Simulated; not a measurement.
# MgTe: holes along c and perpendicular to it

MgTe, hexagonal, space group P6₃mc (No. 186), a = 4.540 Å and c = 7.388 Å. The plot compares the c axis with directions perpendicular to it, at 300 K. The bands were computed in the unnamed code with PBE and spin–orbit coupling on 18 × 18 × 8 k-points. The Boltzmann equation is solved for rigid bands with a constant relaxation time τ.

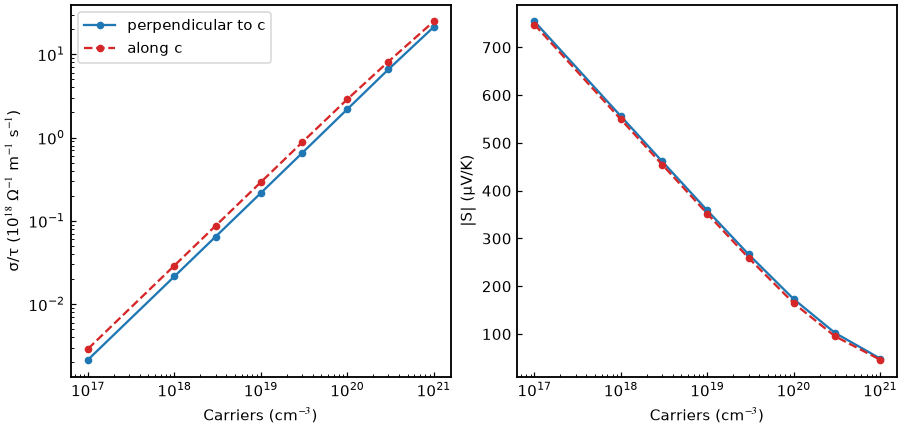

At 10²⁰ holes per cm³ σ/τ is 1.3 times as large along c as perpendicular to it, while |S| differs by 8 µV/K (173 perpendicular to c, 165 along it). The ratio is that of σ/τ; a relaxation time that depends on direction would change it.

Wall times in the study that this comes from, which may hold more runs than are used here (MgTe, 4 atoms), all on 2 threads of Intel Xeon 6975P-C (Granite Rapids), shared host:

| program | run | level | k-mesh | cutoff | dense mesh | runs | wall time |
| --- | --- | --- | --- | --- | --- | --- | --- |
| unnamed code | SCF | PBE+D3(BJ) | 6×6×4 | 420 eV | – | 1 | 1.6 s |
| unnamed code | cell relaxation | PBE+D3(BJ) | 6×6×4 | 420 eV | – | 2 | 4 to 10 s each |
| unnamed code | SCF, dense-mesh levels and bands, from a saved state | PBE+D3(BJ) | 6×6×4 | 420 eV | 18×18×8 | 1 | 18 s |
| unnamed code | SCF and states at listed k-points, from a saved state | PBE+D3(BJ) | 6×6×4 | 420 eV | – | 3 | 3.3 to 17 s each |
| BoltzTraP2 | BoltzTraP2 interpolation and integration | PBE+D3(BJ) | – | – | 18×18×8 | 1 | 4.4 s |
| unnamed code | relaxation of atoms and states at listed k-points | PBE+D3(BJ) | 6×6×4 | 420 eV | – | 6 | 4.1 to 15 s each |
| unnamed code | DFPT phonons | PBE+D3(BJ) | 6×6×4 | 420 eV | – | 1 | 66 s |
| unnamed code | SCF | PBE+D3(BJ), spin-orbit | 6×6×4 | 420 eV | – | 2 | 9.7 to 13 s each |
| unnamed code | SCF, dense-mesh levels and bands, from a saved state | PBE+D3(BJ), spin-orbit | 6×6×4 | 420 eV | 18×18×8 | 1 | 1.9 min |
| unnamed code | SCF and states at listed k-points, from a saved state | PBE+D3(BJ), spin-orbit | 6×6×4 | 420 eV | – | 3 | 19 s to 1.9 min each |
